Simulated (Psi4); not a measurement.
# NaBr (SMILES [Na][Br]): a chain of runs

Aim: a geometry optimisation (singlet NaBr, wB97X-D/aug-cc-pVDZ), then the energy (doublet NaBr+, U-wB97X-D/aug-cc-pVDZ), then a geometry optimisation (doublet NaBr+, U-wB97X-D/aug-cc-pVDZ), then a single-point energy (singlet NaBr, wB97X-D/aug-cc-pVDZ) of BrNa. 

The calculation is run with Psi4 1.11.

**Experimental background.**

From Huber and Herzberg, Constants of Diatomic Molecules, for the gas: bond length 2.50204 Å.

The runs below are set against these values where they give the same quantity.

## (1) The molecule

NaBr has 2 atoms, charge 0, and is taken as a singlet. SMILES: `[Na][Br]`. The coordinates come from a PBE0-D4/def2-TZVP relaxation. The run starts from this shape.

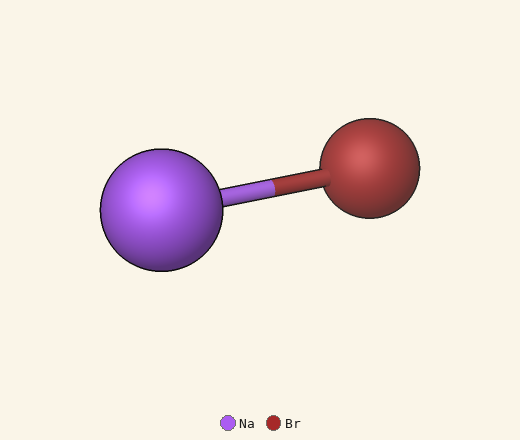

Viewed from a chosen angle; sodium purple, bromine red.

## (2) A structure relaxation at wB97X-D/aug-cc-pVDZ (density fitting with def2-universal-jkfit) (run 1)

File calc.inp:

```
memory 1600 mb

molecule molecule1 {
  0 1
  Na
  Br 1 2.507117
  units angstrom
}

set globals {
  reference    rks
  df_basis_scf def2-universal-jkfit
}

optimize('wb97x-d/aug-cc-pVDZ')
```

Run with:

```console
$ psi4 -n 1 calc.inp calc.out
```

calc.out:

```text
[...]
  Running in c2v symmetry.
[...]
  Nuclear repulsion =   81.261953912781095
[...]
  Multiplicity = 1
[...]
  Nalpha       = 23
  Nbeta        = 23
[...]
    Number of basis functions: 63
[...]
   @DF-RKS iter   1: -2736.32513160563394   -1.60313e+00   1.98296e-02 ADIIS/DIIS
[...]
   @DF-RKS iter   5: -2736.55138172507895   -1.36424e-12   4.46112e-09 DIIS
[...]
    Orbital Energies [Eh]
    ---------------------
    Doubly Occupied:
       1A1  -483.049613     2A1   -62.601190     3A1   -56.391348
       1B2   -56.390960     1B1   -56.390960     4A1   -38.651694
       5A1    -8.726232     6A1    -6.541140     2B1    -6.539144
       2B2    -6.539144     7A1    -2.642137     3B1    -2.641527
       3B2    -2.641527     1A2    -2.639946     8A1    -2.639891
       9A1    -2.375117     4B2    -1.292955     4B1    -1.292955
      10A1    -1.291181    11A1    -0.751169    12A1    -0.313083
       5B1    -0.293751     5B2    -0.293751
[...]
  @DF-RKS Final Energy: -2736.55138172507895
   => Energetics <=
    Nuclear Repulsion Energy =             79.7634023398680085
    One-Electron Energy =               -3972.5370997230229477
    Two-Electron Energy =                1235.1318599172025188
    DFT Exchange-Correlation Energy =     -78.9091270888707896
    Empirical Dispersion Energy =          -0.0004171702556140
    VV10 Nonlocal Energy =                  0.0000000000000000
    Total Energy =                      -2736.5513817250789543
[...]
 Multipole Moments:
 ------------------------------------------------------------------------------------
     Multipole            Electronic (a.u.)      Nuclear  (a.u.)        Total (a.u.)
 ------------------------------------------------------------------------------------
 L = 1.  Multiply by 2.5417464519 to convert [e a0] to [Debye]
 Dipole X            :          0.0000000            0.0000000            0.0000000
 Dipole Y            :          0.0000000            0.0000000            0.0000000
 Dipole Z            :         -0.7546661           -3.0057091           -3.7603752
 Magnitude           :                                                    3.7603752
[...]
  -Total Gradient:
     Atom            X                  Y                   Z
    ------   -----------------  -----------------  -----------------
       1        0.000000000000     0.000000000000     0.000125182074
       2        0.000000000000     0.000000000000     0.000115810898
[...]
    Final optimized geometry and variables:
    Molecular point group: c2v
    Full point group: C_inf_v
    Geometry (in Angstrom), charge = 0, multiplicity = 1:
    NA
    BR            1    2.554219
    Psi4 run time: 0:00:41.59
[...]
```

The script printed:

```text
Optimizer: Optimization complete!
```

Wall time 44 s (1 thread of Intel Xeon Platinum 8259CL at 2.50GHz (Skylake/Cascade Lake), shared host); peak memory 0.47 GiB.

Step by step:

```csv
step,energy from the first frame kept (eV),largest force (eV/Å)
0,0.0000,0.2609
1,-0.0047,0.1046
2,-0.0055,0.0113
3,-0.0055,0.0064
```

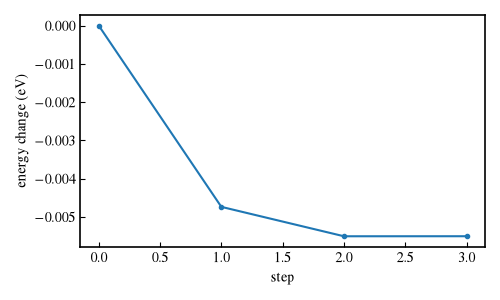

Energy along the run.

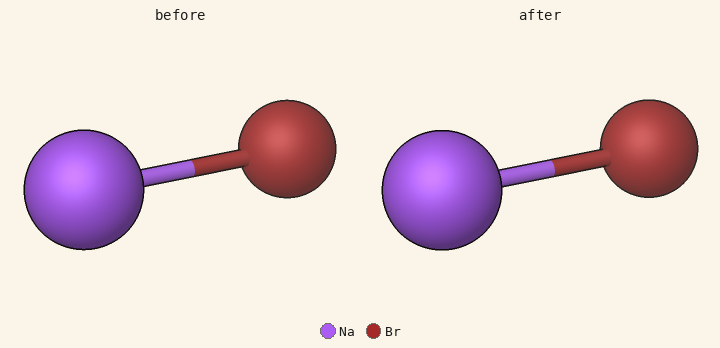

Before and after, at one scale.

After the run. Bond lengths: Na1–Br2 2.554 Å.

## (3) The doublet cation: a single-point energy at U-wB97X-D/aug-cc-pVDZ (density fitting with def2-universal-jkfit) (run 2)

File brna.xyz:

```xyz
2
BrNa
Na     1.098161    -0.390419     0.552996
Br    -1.076156     0.382596    -0.541915
```

File job.py:

```python
import psi4

psi4.set_memory('1600 MB')
psi4.set_num_threads(1)
psi4.core.set_output_file('psi4.out', False)

with open('brna.xyz') as f:
    atoms = ''.join(f.readlines()[2:])
molecule = psi4.geometry('1 2\n' + atoms + '')

psi4.set_options({
    'reference': 'uks',
    'df_basis_scf': 'def2-universal-jkfit',
})

e_tot, wfn = psi4.energy("wb97x-d/aug-cc-pVDZ", return_wfn=True)
print(f'wb97x-d/aug-cc-pVDZ energy: {e_tot:.10f} Eh')
for k, v in sorted(psi4.core.scalar_variables().items()):
    print(f'{k:45s} {v:18.10f}')
```

Run with:

```console
$ python job.py
```

psi4.out:

```text
[...]
  Running in c2v symmetry.
[...]
  Nuclear repulsion =   79.763401183247936
[...]
  Multiplicity = 2
[...]
  Nalpha       = 23
  Nbeta        = 22
[...]
    Number of basis functions: 63
[...]
   @DF-UKS iter   1: -2736.14795927333171   -1.43042e+00   1.48860e-02 DIIS/ADIIS
[...]
   @DF-UKS iter   7: -2736.23009044547143   -6.90943e-09   3.06926e-07 DIIS
[...]
   @S^2 Observed:                7.518428051E-01
[...]
    Orbital Energies [Eh]
    ---------------------
    Alpha Occupied:
       1A1  -483.398825     2A1   -62.949345     1B1   -56.744728
       3A1   -56.737594     1B2   -56.737201     4A1   -38.858665
       5A1    -9.075136     2B1    -6.903173     6A1    -6.882748
       2B2    -6.880717     7A1    -3.000132     3B1    -2.995724
       1A2    -2.994103     3B2    -2.979205     8A1    -2.979201
       9A1    -2.579981    10A1    -1.497961     4B1    -1.497709
       4B2    -1.497263    11A1    -1.099041     5B1    -0.653482
      12A1    -0.623806     5B2    -0.604594
    Alpha Virtual:
      13A1    -0.154394     6B1    -0.097631     6B2    -0.093282
[...]
  @DF-UKS Final Energy: -2736.23009044547143
   => Energetics <=
    Nuclear Repulsion Energy =             79.7634011832479359
    One-Electron Energy =               -3958.2730653461876500
    Two-Electron Energy =                1221.0564026424617623
    DFT Exchange-Correlation Energy =     -78.7764117547037870
    Empirical Dispersion Energy =          -0.0004171702892930
    VV10 Nonlocal Energy =                  0.0000000000000000
    Total Energy =                      -2736.2300904454714328
  UHF NO Occupations:
  HONO-2 :   11 A1 1.9998964
  HONO-1 :   12 A1 1.9992810
[...]
 Multipole Moments:
 ------------------------------------------------------------------------------------
     Multipole            Electronic (a.u.)      Nuclear  (a.u.)        Total (a.u.)
 ------------------------------------------------------------------------------------
 L = 1.  Multiply by 2.5417464519 to convert [e a0] to [Debye]
 Dipole X            :          0.0000000            0.0000000            0.0000000
 Dipole Y            :          0.0000000            0.0000000            0.0000000
 Dipole Z            :          0.0642524            3.0057091            3.0699616
 Magnitude           :                                                    3.0699616
[...]
```

On the terminal:

```text
wb97x-d/aug-cc-pVDZ energy: -2736.2300904455 Eh
CURRENT ENERGY                                  -2736.2300904455
CURRENT REFERENCE ENERGY                        -2736.2300904455
DD SOLVATION ENERGY                                 0.0000000000
DFT FUNCTIONAL TOTAL ENERGY                     -2736.2296732752
DFT TOTAL ENERGY                                -2736.2300904455
DFT VV10 ENERGY                                     0.0000000000
DFT XC ENERGY                                     -78.7764117547
DISPERSION CORRECTION ENERGY                       -0.0004171703
GRID ELECTRONS ALPHA                               23.0000156516
GRID ELECTRONS BETA                                22.0000149456
GRID ELECTRONS TOTAL                               45.0000305972
NUCLEAR REPULSION ENERGY                           79.7634011832
ONE-ELECTRON ENERGY                             -3958.2730653462
PCM POLARIZATION ENERGY                             0.0000000000
PE ENERGY                                           0.0000000000
SCF ITERATION ENERGY                            -2736.2300904455
SCF ITERATIONS                                      7.0000000000
SCF TOTAL ENERGY                                -2736.2300904455
TWO-ELECTRON ENERGY                              1221.0564026425
WB97X-D DISPERSION CORRECTION ENERGY               -0.0004171703
XC GRID RADIAL POINTS                              75.0000000000
XC GRID SPHERICAL POINTS                          302.0000000000
XC GRID TOTAL POINTS                            45084.0000000000
```

Run time: 8.1 s. Hardware: 1 thread of Intel Xeon Platinum 8259CL at 2.50GHz (Skylake/Cascade Lake), shared host; peak memory 0.39 GiB.

## (4) The doublet cation: a geometry optimisation at U-wB97X-D/aug-cc-pVDZ (density fitting with def2-universal-jkfit) (run 3)

File input.dat:

```
memory 1600 mb

molecule {
  1 2
  Na     1.098161    -0.390419     0.552996
  Br    -1.076156     0.382596    -0.541915
  symmetry c1
}

set {
  basis aug-cc-pVDZ
  reference uks
  df_basis_scf def2-universal-jkfit
}

e_tot, wfn = optimize("wb97x-d", return_wfn=True)
```

Run with:

```console
$ psi4 -i input.dat -o output.dat -n 1
```

output.dat (excerpt; [...] marks lines left out):

```text
[...]
  Running in c1 symmetry.
[...]
  Nuclear repulsion =   79.763401183247936
[...]
  Multiplicity = 2
[...]
  Nalpha       = 23
  Nbeta        = 22
[...]
    Number of basis functions: 63
[...]
   @DF-UKS iter   1: -2736.14796327201520   -1.43043e+00   8.57487e-03 ADIIS/DIIS
[...]
   @DF-UKS iter   5: -2736.23851049276573   -1.81899e-12   2.63449e-09 DIIS
[...]
   @S^2 Observed:                7.519271584E-01
[...]
  @DF-UKS Final Energy: -2736.23851049276573
   => Energetics <=
    Nuclear Repulsion Energy =             66.1295032002836223
    One-Electron Energy =               -3931.7941791294051654
    Two-Electron Energy =                1208.1875101988416645
    DFT Exchange-Correlation Energy =     -78.7603609464197518
    Empirical Dispersion Energy =          -0.0009838160658302
    VV10 Nonlocal Energy =                  0.0000000000000000
    Total Energy =                      -2736.2385104927657267
  UHF NO Occupations:
  HONO-2 :   21  A 1.9998592
  HONO-1 :   22  A 1.9992784
[...]
 Multipole Moments:
 ------------------------------------------------------------------------------------
     Multipole            Electronic (a.u.)      Nuclear  (a.u.)        Total (a.u.)
 ------------------------------------------------------------------------------------
 L = 1.  Multiply by 2.5417464519 to convert [e a0] to [Debye]
 Dipole X            :          0.0000000           -0.0000000            0.0000000
 Dipole Y            :         -0.0000000            0.0000000           -0.0000000
 Dipole Z            :          0.2644799            3.6253952            3.8898751
 Magnitude           :                                                    3.8898751
[...]
  -Total Gradient:
     Atom            X                  Y                   Z
    ------   -----------------  -----------------  -----------------
       1       -0.000000000000    -0.000000000000     0.000061077710
       2        0.000000000001    -0.000000000000     0.000146105887
[...]
    Final optimized geometry and variables:
    Molecular point group: c1
    Full point group: C_inf_v
    Geometry (in Angstrom), charge = 1, multiplicity = 2:
    NA          -0.000000000000     0.000000000000     2.385809681824
    BR           0.000000000000    -0.000000000000    -0.695012284900
    Psi4 run time: 0:01:24.57
[...]
```

Standard output:

```text
Optimizer: Optimization complete!
```

It took 86 s on 1 thread of Intel Xeon Platinum 8259CL at 2.50GHz (Skylake/Cascade Lake), shared host; peak memory 0.47 GiB.

Step by step:

```
step  energy from the first frame kept (eV)  largest force (eV/Å)
   0                                 0.0000                1.2684
   1                                -0.1334                0.6546
   2                                -0.1999                0.2979
   3                                -0.2226                0.1263
   4                                -0.2277                0.0583
   5                                -0.2290                0.0218
   6                                -0.2290                0.0111
   7                                -0.2290                0.0075
```

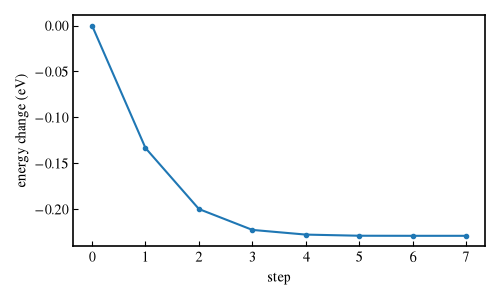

Energy along the run.

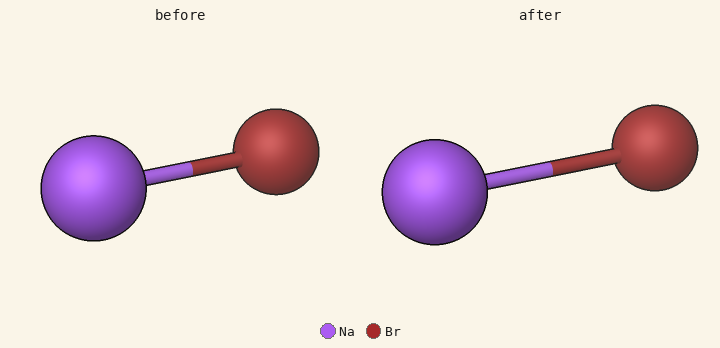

Before and after, at one scale.

After the run. Bond lengths: Na1–Br2 3.081 Å.

## (5) A single-point energy at wB97X-D/aug-cc-pVDZ (density fitting with def2-universal-jkfit) (run 4)

File job.in:

```
memory 1600 mb

molecule {
  0 1
  Na     1.445311    -0.513838     0.727809
  Br    -1.177284     0.418549    -0.592840
}

set df_basis_scf def2-universal-jkfit

E, wfn = energy("wb97x-d/aug-cc-pVDZ", return_wfn=True)
print_variables()
```

Run with:

```console
$ psi4 -i job.in -o job.out -n 1
```

job.out:

```text
[...]
  Running in c2v symmetry.
[...]
  Nuclear repulsion =   66.129503749482978
[...]
  Multiplicity = 1
[...]
  Nalpha       = 23
  Nbeta        = 23
[...]
    Number of basis functions: 63
[...]
   @DF-RKS iter   1: -2736.30513855623485   -1.61730e+00   1.97204e-02 ADIIS/DIIS
[...]
   @DF-RKS iter   8: -2736.53690387393044   -1.85023e-08   3.25583e-07 DIIS
[...]
    Orbital Energies [Eh]
    ---------------------
    Doubly Occupied:
       1A1  -483.035275     2A1   -62.586300     3A1   -56.376685
       1B1   -56.376059     1B2   -56.376059     4A1   -38.692532
       5A1    -8.710721     6A1    -6.525915     2B1    -6.523447
       2B2    -6.523447     7A1    -2.626773     3B1    -2.626083
       3B2    -2.626083     1A2    -2.624111     8A1    -2.624084
       9A1    -2.411002     4B1    -1.328891     4B2    -1.328891
      10A1    -1.326181    11A1    -0.730456    12A1    -0.289798
       5B2    -0.274376     5B1    -0.274376
[...]
  @DF-RKS Final Energy: -2736.53690387393044
   => Energetics <=
    Nuclear Repulsion Energy =             66.1295037494829785
    One-Electron Energy =               -3945.4777311484413076
    Two-Electron Energy =                1221.6974260061847417
    DFT Exchange-Correlation Energy =     -78.8851186651139358
    Empirical Dispersion Energy =          -0.0009838160424701
    VV10 Nonlocal Energy =                  0.0000000000000000
    Total Energy =                      -2736.5369038739304415
[...]
 Multipole Moments:
 ------------------------------------------------------------------------------------
     Multipole            Electronic (a.u.)      Nuclear  (a.u.)        Total (a.u.)
 ------------------------------------------------------------------------------------
 L = 1.  Multiply by 2.5417464519 to convert [e a0] to [Debye]
 Dipole X            :          0.0000000            0.0000000            0.0000000
 Dipole Y            :          0.0000000           -0.0000000           -0.0000000
 Dipole Z            :          1.0827783            3.6253952            4.7081735
 Magnitude           :                                                    4.7081735
[...]
```

Wall time 7.8 s (1 thread of Intel Xeon Platinum 8259CL at 2.50GHz (Skylake/Cascade Lake), shared host); peak memory 0.39 GiB.

## (6) What came out

| quantity | value |
| --- | --- |
| run 1, wB97X-D/aug-cc-pVDZ: total energy at the end | -2736.55138 Eh |
| run 1, wB97X-D/aug-cc-pVDZ: dipole moment | 9.56 D |
| run 1, wB97X-D/aug-cc-pVDZ: HOMO energy | -7.99 eV |
| run 1, wB97X-D/aug-cc-pVDZ: LUMO energy | -0.55 eV |
| run 1, wB97X-D/aug-cc-pVDZ: HOMO–LUMO gap | 7.44 eV |
| run 1, wB97X-D/aug-cc-pVDZ: bond length | 2.554 Å |
| run 1, wB97X-D/aug-cc-pVDZ: dispersion energy | -1.10 kJ/mol |
| doublet cation, run 2: total energy | -2736.23009 Eh |
| doublet cation, run 2: HOMO energy (highest over α and β) | -16.00 eV |
| doublet cation, run 2: LUMO energy (lowest over α and β) | -9.73 eV |
| doublet cation, run 2: dispersion energy | -1.10 kJ/mol |
| doublet cation, run 2: ⟨S²⟩ | 0.752 |
| doublet cation, run 3: total energy at the end | -2736.23851 Eh |
| doublet cation, run 3: HOMO energy (highest over α and β) | -15.30 eV |
| doublet cation, run 3: LUMO energy (lowest over α and β) | -9.04 eV |
| doublet cation, run 3: bond length | 3.081 Å |
| doublet cation, run 3: dispersion energy | -2.58 kJ/mol |
| doublet cation, run 3: ⟨S²⟩ | 0.752 |
| run 4, wB97X-D/aug-cc-pVDZ: total energy | -2736.53690 Eh |
| run 4, wB97X-D/aug-cc-pVDZ: dipole moment | 11.97 D |
| run 4, wB97X-D/aug-cc-pVDZ: HOMO energy | -7.47 eV |
| run 4, wB97X-D/aug-cc-pVDZ: LUMO energy | -0.89 eV |
| run 4, wB97X-D/aug-cc-pVDZ: HOMO–LUMO gap | 6.58 eV |
| run 4, wB97X-D/aug-cc-pVDZ: dispersion energy | -2.58 kJ/mol |
| adiabatic ionisation energy (to the doublet cation, no zero-point term) | 8.514 eV |

**Reading.** The adiabatic ionisation energy (to the doublet cation, no zero-point term) is 8.51 eV (821 kJ/mol). The optimisation (run 1, wB97X-D/aug-cc-pVDZ) took 4 steps and changed the energy by -0.006 eV. At wB97X-D/aug-cc-pVDZ: Experiment gives 2.502 Å for the bond length (Huber and Herzberg, Constants of Diatomic Molecules), so the computed value is 0.052 Å (2.1 %) too high. The optimisation (doublet cation, run 3) took 8 steps and changed the energy by -0.229 eV.
